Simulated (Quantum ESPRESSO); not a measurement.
# Electron bands of ZnS

ZnS in the cubic space group F4̄3m, a = 5.404 Å. These bands were taken from a PBE calculation with spin–orbit coupling by Quantum ESPRESSO (a plane-wave cutoff of 1143 eV and 8 × 8 × 8 k-points). Dots are the computed points. Zero is the top of the valence band.

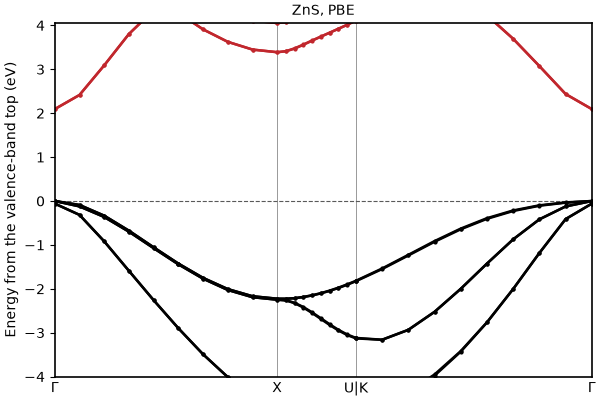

## Questions

1. Where on the path does the valence band peak?
2. Where does the lowest empty state lie?
3. Is the gap on this path direct, and how large is it?

## Answers

1. At Γ.
2. At Γ.
3. Direct, 2.09 eV.

PBE as a rule gives too small a gap, so the measured one is probably larger.

Wall times in the study that this comes from, which may hold more runs than are used here (Quantum ESPRESSO's pw.x, PBE, spin-orbit, ZnS, 2 atoms, cutoff 1142.9 eV), all on 4 MPI ranks of Intel Xeon 6975P-C (Granite Rapids), shared host:

| run | k-mesh | wall time |
| --- | --- | --- |
| SCF | 8×8×8 | 24 s |
| bands at fixed density | – | 20 s |

Each time is that of one step. Some steps read the files of earlier runs, which need not all be listed here.

[This study's Quantum ESPRESSO runs used version 7.5.]
